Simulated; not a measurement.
# Br_O (0) in a 72-atom cell of ZnO (P6_3mc), part 2 of 2

One charge state (0) of a substitutional impurity in ZnO (P6_3mc), run in a cell of 72 host atoms with 1 O taken out and 1 Br put in.

Plane-wave PAW DFT, r2SCAN; relaxation and single points of a defect supercell.

So far: Set-up; Relaxing the atoms, r2SCAN.

## 2. Relaxing the atoms, r2SCAN (continued)

Level of this step: plane-wave PAW DFT, r2SCAN; relaxation of all atoms of a defect supercell; PAW set soft_1.

Step by step:

| step | energy less that of the first step (eV) | largest force component (eV/Å) |
| --- | --- | --- |
| 1 | 0.0000 | 8.3241 |
| 2 | -4.4640 | 3.1577 |
| 3 | -5.9719 | 1.4517 |
| 4 | -6.4935 | 0.3481 |
| 5 | -6.5305 | 0.0252 |
| 6 | -6.5310 | 0.0077 |

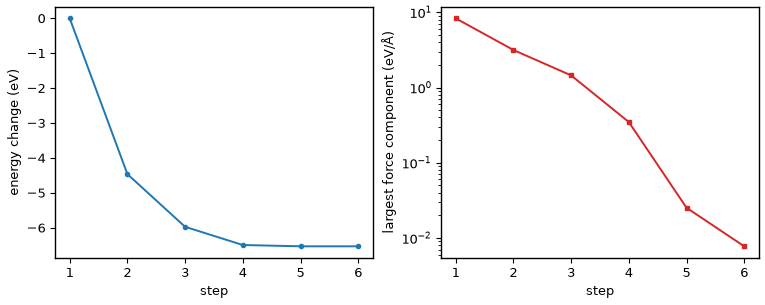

Energy and largest force along the relaxation.

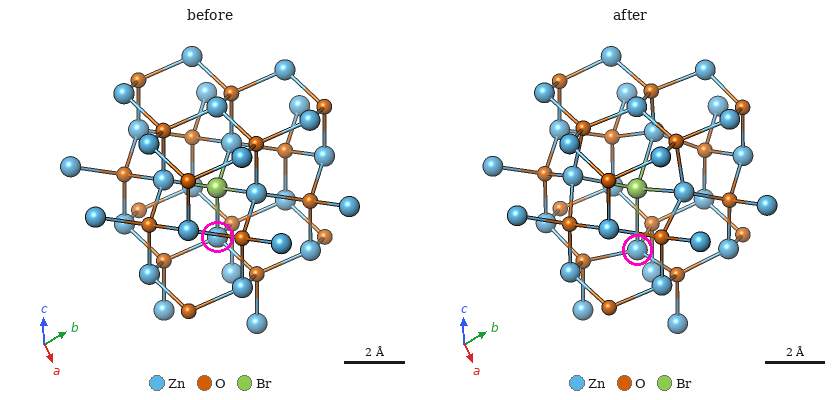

Before and after: the atoms that start within 5 Å of the centre. Zn33, which moves most, is ringed if it is among them.

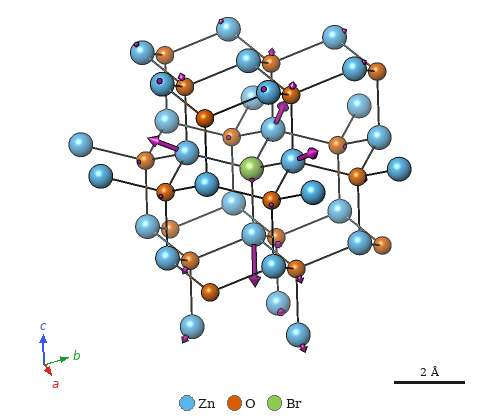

Displacements in the relaxation from the typed sites near the centre, exaggerated, the mean shift taken out; the longest in the cell stands for 0.59 Å.

The atoms that moved most (Å, from the sites as typed, ahead of the random displacement, the mean shift of all atoms taken out):

| atom | dx | dy | dz | length |
| --- | --- | --- | --- | --- |
| Zn33 | 0.002 | -0.001 | -0.591 | 0.591 |
| Zn38 | -0.352 | 0.202 | 0.190 | 0.448 |
| Zn62 | 0.348 | 0.203 | 0.191 | 0.446 |
| Zn30 | -0.002 | -0.402 | 0.191 | 0.445 |
| Zn58 | 0.058 | 0.033 | -0.106 | 0.125 |
| Zn26 | 0.000 | -0.067 | -0.104 | 0.124 |
| Zn34 | -0.058 | 0.033 | -0.104 | 0.123 |
| O60 | 0.048 | 0.027 | -0.096 | 0.111 |

The largest force component ends at 0.0077 eV/Å, within the tolerance of 0.02 eV/Å. The energy fell by 6.53 eV, counted from the randomly displaced start.

Neighbours of Br35 at the end:

| atom | distance (Å) |
| --- | --- |
| Zn30 | 2.437 |
| Zn62 | 2.437 |
| Zn38 | 2.441 |
| Zn33 | 2.501 |
| O36 | 3.258 |
| O28 | 3.259 |
| O60 | 3.261 |
| O59 | 3.269 |
| O27 | 3.269 |
| O67 | 3.270 |
| O3 | 3.271 |
| O43 | 3.271 |
| O11 | 3.273 |
| Zn37 | 3.324 |

## 3. Levels and charges at this geometry

The relaxed structure is kept and the sampling changed to a 2×2×2 shifted mesh. This run also reports how far each state near the gap is spread, and the spin density at the nuclei.

The sampling is now a 2×2×2 shifted mesh.

File q0_M1.point/input.yaml:

```yaml
crystal:
  checkpoint: "../q0_M1.relax.run"
  host: checkpoint
basis:
  ecutwfc: 500
  xc_grid: 2
hamiltonian:
  xc: r2scan
  pseudopotentials: { kind: paw, paw: { folder: soft_1 } }
kpoints:
  mp_grid: { grid: [2, 2, 2], shift: [0.5, 0.5, 0.5] }
magnetization:
  spin_polarized: true
  initial_magnetization: 1
  spin_locking: { lock_magnetization: hard }
scf:
  occupations: { method: fermi_dirac, width: 0.01 }
  max_iter: 100
output:
  forces: true
  eigenvalues: true
  charged_corrections:
    epsilon: [5.3, 5.3, 5.34]
    static_epsilon: [10.07, 10.07, 10.93]
    defect_position: [0.555556, 0.444444, 0.439946]
  eigenstates: { localisation: true }
  populations: true
  efg: {}
checkpoint:
  read: "../q0_M1.relax.run"
  write: "../q0_M1.point.run"
  compress: false
  write_wavefunctions: false
  write_every: 100000
```

Launch:

```sh
$ dft run input.yaml --threads 4 --pin off --max-ram 15073MiB --backend cpu --events-out ev --progress --plain --runs-dir out
```

Numbers of over 12 decimals in the logs are rounded to 6 here.

The log of the run:

```text
[...]
crystal.checkpoint: the structure is that of <dir>, a `relax` run, at its step 6: its result, under r2scan at a charge of 0 e; 72 atoms read, 0 with a starting moment; crystal.structure_sha256 for this input is
[...]
Crystal: 72 atoms, lattice volume = 850.248 Å³
Basis set: ecut = 500 eV, 21561 PW (Γ), exchange–correlation on 144×144×160 points (8 copies of the dense FFT grid, shifted against one another)
Bands: 397, of which v1, the nominal top of the filled ones, is band 325 counted from 1 (324 counted from 0)
Symmetry: 1 space group operations
[...]
k-points: 4 of 8 (time reversal used)
[...]
Stability of the state it starts from, as read at its close in the collinear treatment: not read, because the mixer in use, unlike msr1, does not test its closes by its own steps (another_mixer); its run was given moments
Starting moments: Σ|m| = 1 μB on 72 of 72 sites; this step starts from the density that it was given
[...]
SCF iter   9: F=-142440.788567 eV  HF=-142440.788567 eV  |F-HF|=2.18e-9  |Δ(HF+E_count)|=   1.43e-8  Δρ=1.51e-6 (↑1.51e-6 ↓1.48e-6)  dr2=4.84e-8  dr2_τ=6.34e-10  dr2_m=5.13e-10  M=1.000 μB ∫|m|=1.026 μB  ethr=1.54e-11  ⟨swp⟩=3.2  Hψ=7429  notcnv=0
SCF 1 converged in 9 iterations: F = -142440.788567 eV  dr2 = 4.84e-8
[...]
this state was not tested for a lower state beside it, because the mixer in use, unlike msr1, does not test its closes by its own steps (another_mixer; see scf.mixing.algorithm and scf.lower_state_search)
SCF converged after 9 iterations
Magnetization: 1.0000 μB (325.0000 up, 324.0000 down)
Absolute magnetization: 1.0405 μB (∫|ρ↑−ρ↓|, with the PAW one-centre terms)
[...]
Per-site moments (μB) at R_I (Å): [(0.00198757, 0.809763), (0.00190552, 0.809812), (0.00949468, 0.792606), [... 69 left out ...]
Free energy (F): -142440.788567 eV
[...]
Internal energy: -142440.788567 eV  (E = F + TS)
E sigma→0 (E₀):  -142440.788567 eV
Fermi energy:    9.467163 (↑ 10.124077, ↓ 8.141188) eV
[...]
--- Forces (eV/Å), atoms counted from 1 ---
  atom   1  Zn    -0.01429992     0.00601440     0.00523146
  atom   2  Zn     0.00553126    -0.00787491     0.00980562
  atom   3  O      0.00026062     0.00337155     0.00154618
  [... 7 atoms left out ...]
  atom  11  O      0.00763150     0.01759084     0.00390139
  [... 15 atoms left out ...]
  atom  27  O     -0.02151320    -0.00440581    -0.00032105
  [... 2 atoms left out ...]
  atom  30  Zn     0.01523921    -0.00410017     0.00783516
  [... 2 atoms left out ...]
  atom  33  Zn    -0.00084238     0.00518818    -0.00325024
  [... 1 atom left out ...]
  atom  35  Br    -0.01120093     0.00532968    -0.02228519
  [... 1 atom left out ...]
  atom  37  Zn    -0.00285585     0.00359210     0.00443112
  atom  38  Zn     0.00939960    -0.00453408     0.00066791
  [... 4 atoms left out ...]
  atom  43  O     -0.01468678    -0.01098713    -0.00020955
  [... 18 atoms left out ...]
  atom  62  Zn     0.00993750    -0.01096937     0.00274649
  [... 10 atoms left out ...]
  max |Σ_I F_I| component: 1.59e-2 eV/Å
--- PAW observables at the nuclei: V_zz in 10²¹ V/m², potentials from the cell's mean, atoms counted from 1 ---
  [... 4 lines on atoms farther from the defect left out ...]
  atom   3  O  V_zz =    +2.403385   η = 0.7586   by run symmetry: allowed
            electrostatic potential = -624.153361 V   contact ρ = 2155.559723 e/Å³   contact ρ_s (e/Å³): all electrons +0.448375, valence +0.442541
  [... 14 lines on atoms farther from the defect left out ...]
  atom  11  O  V_zz =    +2.341385   η = 0.7378   by run symmetry: allowed
[...]
atom  27  O  V_zz =    +2.352991   η = 0.7408   by run symmetry: allowed
[...]
atom  30  Zn V_zz =   +11.068267   η = 0.0165   by run symmetry: allowed
[...]
atom  33  Zn V_zz =   +11.589964   η = 0.0082   by run symmetry: allowed
[...]
atom  35  Br V_zz =    +1.109043   η = 0.2708   by run symmetry: allowed
[...]
atom  37  Zn V_zz =    +1.456916   η = 0.0626   by run symmetry: allowed
[...]
atom  38  Zn V_zz =   +11.154031   η = 0.0168   by run symmetry: allowed
[...]
atom  43  O  V_zz =    +2.347602   η = 0.7324   by run symmetry: allowed
[...]
atom  62  Zn V_zz =   +11.085980   η = 0.0134   by run symmetry: allowed
[...]
--- Band table (eV; the first three rows and the last of 8) ---
[...]
[... further k-points left out ...]
--- Löwdin populations: 72 sites ---
  site symbol       q [e]    m [muB]
     0     Zn     10.5256     0.0145
     1     Zn     10.5279     0.0147
     2      O      7.3176     0.0106
  [... 7 atoms left out ...]
    10      O      7.3179     0.0112
  [... 15 atoms left out ...]
    26      O      7.3180     0.0112
  [... 2 atoms left out ...]
    29     Zn     10.5666     0.0170
  [... 2 atoms left out ...]
    32     Zn     10.5559     0.0121
  [... 1 atom left out ...]
    34     Br      7.5769     0.0084
  [... 1 atom left out ...]
    36     Zn     10.5347     0.0200
    37     Zn     10.5673     0.0176
  [... 4 atoms left out ...]
    42      O      7.3179     0.0112
  [... 18 atoms left out ...]
    61     Zn     10.5667     0.0171
  [... 10 atoms left out ...]
  spilling = 0.009210 (of n_electrons = 649.000000)
```

Run time: 6.9 min. Hardware: 4 threads of Arm Neoverse V1, shared host; peak memory 8.3 GiB.

Under r2SCAN at a 2×2×2 shifted mesh the largest force component on this structure is 0.02 eV/Å.

From eigenstates.tsv, first k-point; energies on the run's zero. The participation number counts the atoms that a state is spread over, of 72; bands count from 0.

| spin | band | energy (eV) | occupation | participation | largest share on | share |
| --- | --- | --- | --- | --- | --- | --- |
| down | 318 | 6.686 | 1.00 | 56.4 | O12 | 0.03 |
| down | 319 | 6.734 | 1.00 | 52.4 | O12 | 0.04 |
| down | 320 | 6.743 | 1.00 | 54.9 | O31 | 0.04 |
| down | 321 | 6.753 | 1.00 | 56.5 | O47 | 0.04 |
| down | 322 | 6.889 | 1.00 | 57.9 | O20 | 0.03 |
| down | 323 | 6.963 | 1.00 | 56.5 | O23 | 0.03 |
| down | 324 | 9.786 | 0.00 | 70.5 | O24 | 0.02 |
| down | 325 | 10.617 | 0.00 | 58.7 | Zn29 | 0.03 |
| down | 326 | 10.704 | 0.00 | 58.7 | Zn37 | 0.03 |
| down | 327 | 10.969 | 0.00 | 68.0 | Zn18 | 0.02 |
| down | 328 | 11.550 | 0.00 | 57.7 | O52 | 0.03 |
| up | 319 | 6.716 | 1.00 | 52.3 | O44 | 0.04 |
| up | 320 | 6.725 | 1.00 | 55.3 | O31 | 0.04 |
| up | 321 | 6.736 | 1.00 | 56.5 | O47 | 0.04 |
| up | 322 | 6.872 | 1.00 | 58.0 | O20 | 0.03 |
| up | 323 | 6.947 | 1.00 | 56.5 | O23 | 0.03 |
| up | 324 | 9.741 | 1.00 | 70.3 | O19 | 0.02 |
| up | 325 | 10.570 | 0.00 | 58.5 | O19 | 0.03 |
| up | 326 | 10.661 | 0.00 | 58.7 | O40 | 0.03 |
| up | 327 | 10.927 | 0.00 | 67.9 | Zn18 | 0.02 |
| up | 328 | 11.508 | 0.00 | 57.6 | O52 | 0.03 |
| up | 329 | 11.591 | 0.00 | 57.2 | Zn38 | 0.03 |

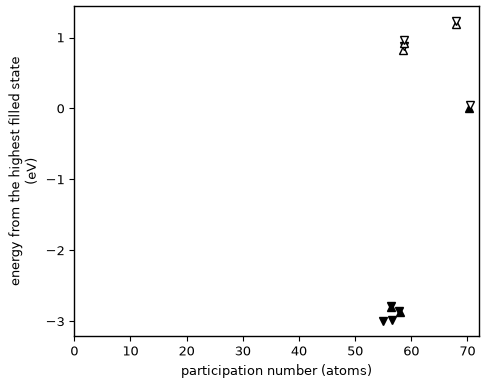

States next to the filling edge at the first k-point: energy against spread. Filled marks are occupied, open marks empty; triangles up and down are the spins.

Löwdin populations of the atoms near the centre, and their excess over far atoms of the same element, which can also hold differences between inequivalent host sites (the log counts sites from 0):

| atom | distance from the centre (Å) | electrons | excess |
| --- | --- | --- | --- |
| Br35 | 0.07 | 7.577 | - |
| Zn30 | 2.41 | 10.567 | 0.033 |
| Zn38 | 2.41 | 10.567 | 0.034 |
| Zn62 | 2.42 | 10.567 | 0.033 |
| Zn33 | 2.57 | 10.556 | 0.022 |
| Zn37 | 3.26 | 10.535 | 0.001 |
| O3 | 3.27 | 7.318 | -0.003 |
| O11 | 3.27 | 7.318 | -0.003 |

The atoms' spheres hold 0.44 of the 1 μB, none over 0.02 μB.

Isotropic hyperfine couplings from the contact spin densities (Fermi contact term with core polarisation, no dipolar part), the largest:

| atom | isotope | distance from the centre (Å) | contact spin density (e/Å³) | A (MHz) |
| --- | --- | --- | --- | --- |
| Br35 | 79Br | 0.07 | 0.944 | 157.2 |
| O19 | 17O | 5.60 | 0.576 | -51.8 |
| O24 | 17O | 5.58 | 0.562 | -50.5 |
| O16 | 17O | 5.58 | 0.552 | -49.6 |
| O48 | 17O | 5.58 | 0.551 | -49.5 |
| O40 | 17O | 3.31 | 0.519 | -46.6 |
| O64 | 17O | 3.31 | 0.505 | -45.3 |
| O32 | 17O | 3.31 | 0.504 | -45.2 |
| O39 | 17O | 5.16 | 0.489 | -43.9 |
| O8 | 17O | 4.55 | 0.480 | -43.1 |

## 4. Outcome

| Property | Result |
| --- | --- |
| charge | 0 |
| total moment | 1.00 μB, locked in the input |
| energy gained in the first finished relaxation of this state as set up | 6.53 eV, from the randomly displaced start |
| largest displacement from the ideal sites | 0.59 Å |
| neighbours of Br35 | Zn 2.44, Zn 2.44, Zn 2.44, Zn 2.50, O 3.26, O 3.26, O 3.26, O 3.27, O 3.27, O 3.27, O 3.27, O 3.27, O 3.27 Å |
| move of Br35 off its site | 0.07 Å |
| states at the filling edge | highest filled above lowest empty |

In words: At charge 0 the cell relaxes by 6.53 eV from its start (a figure that depends in part on that start) in its first finished relaxation; after the last one (r2SCAN) atoms stand up to 0.59 Å from the ideal sites. The energy fell by 6.531 eV from the randomly displaced start; against the sites as typed, Zn33 ends farthest off, by 0.59 Å, once the mean shift is taken out. Under r2SCAN at a 2×2×2 shifted mesh, the highest filled level lies above the lowest empty one, over k-points or spin channels, under a smearing of 0.01 eV. Under r2SCAN the spin or a carrier reads as spread out; as far as it is, those hyperfine couplings shrink as the cell grows and aren't those of a centre alone. Limits: r2SCAN makes the gap too small and tends to spread out bound carriers.

[Logs are printed without paths, hosts, clocks, repeated set-up lines and the standing remarks that a program may print on its own settings, such as how far it seeks lower states.]

[Hosts, paths, dates, database ids (printed as entryN), source tags and the programs' standing remarks are cut or masked in the printed files.]

[A defect's name tells the site on which it was built; relaxed atoms can leave that site.]

[For some hosts the program warned that the k-mesh of the response run may be too coarse for force constants and the static dielectric constant; such warnings are not shown here.]
